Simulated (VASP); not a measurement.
# RbCl: the Cl K edge with and without a core hole

RbCl (space group Fm3̄m, No. 225), a = 6.548 Å. The absorbing Cl atom has six Rb at 3.27 Å as nearest neighbours. VASP computed the Cl K edge with PBE in a repeated cell of 8 atoms, once without a core hole and once with a full core hole. Lines are broadened by 1 eV, and all curves have the same mean over the range drawn.

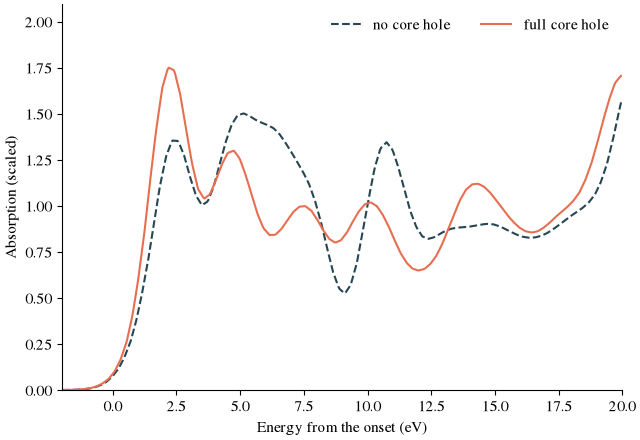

With the hole the first 5 eV of the scaled curve hold 15 % more weight than without it. A strong maximum goes from 2.4 to 2.2 eV after the onset and grows to 1.3 times its height. The absolute energies of the program's axis mean little, so each curve starts at its own onset, where it first reaches 5 % of its greatest height. The holes repeat every 6.5 Å, close enough that they may act on each other.

Measured cost of the runs behind these results (VASP, PBE, RbCl, 8 atoms, k-mesh 4×4×4, cutoff 400 eV), all on 8 MPI ranks of AMD EPYC 7R43 (Zen 3), shared host:

| run | wall time |
| --- | --- |
| SCF and core-level spectrum, with a core hole | 2 min |
| SCF and core-level spectrum | 95 s |
